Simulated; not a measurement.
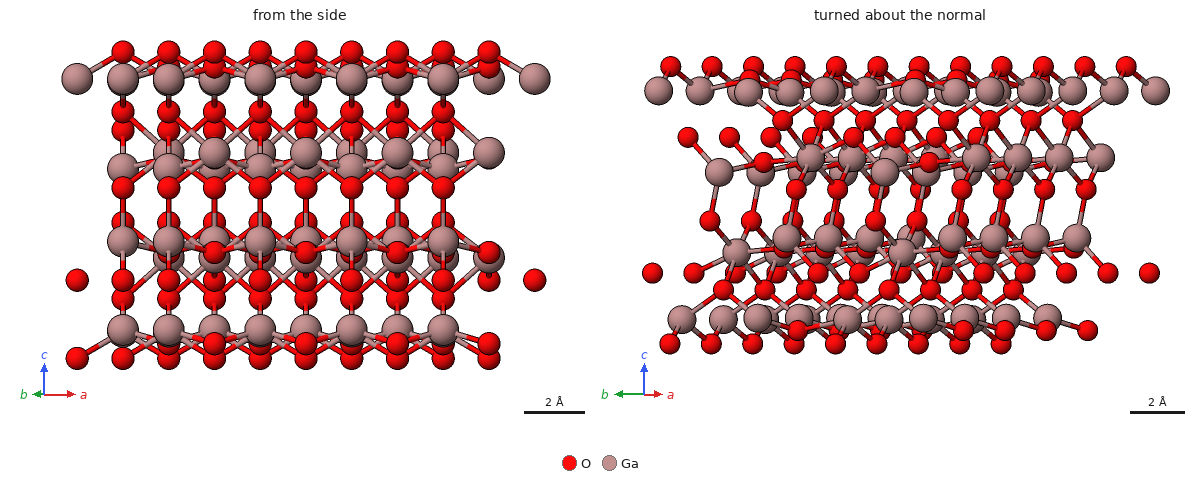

A ball-and-stick picture of a periodic slab, seen from the side and turned about the normal. The surface normal points up in side views; the vacuum is left out. 4×2 cells are drawn in the plane, with atoms at the edges repeated.

The cell holds 8 Ga, 12 O. The slab was cut from bulk Ga2O3 (C2/m).

Question: Estimate the thickness.

Answer: About 10 Å from the lowest to the highest atom.

Question: On which plane does the slab lie?

Answer: (0 0 1).

Setup: unnamed code, DFT PBE, scalar-relativistic, plane waves, PAW; a plane-wave cutoff of 420 eV, a 9×5×1 grid in reciprocal space, Gaussian smearing of 0.05 eV, no spin polarisation.

Question: Where do the band edges lie below the vacuum level at the top face?

Answer: The valence edge lies 7.26 eV below it (ionisation potential) and the conduction edge 5.91 eV (electron affinity). These are Kohn-Sham band edges, only estimates of the true removal and addition energies, and on cut faces they can belong to dangling-bond states in place of the bulk bands.

The model was built from a structure listed in the Materials Project, from which a slab was cut. The atoms were relaxed in a fixed cell with the program, DFT PBE, scalar-relativistic, plane waves, PAW.

Timing: the PBE relaxation behind this (20 atoms in its input) took 12 min of wall time on 4 threads of Arm Neoverse V1, with a peak memory of 1.9 GiB. The command was `dft run input.yaml --threads 4 --pin off --max-ram 8192MiB --backend cpu --events-out ev --progress --plain --runs-dir out`. The host was shared, so the time is rough. The program was a development build.
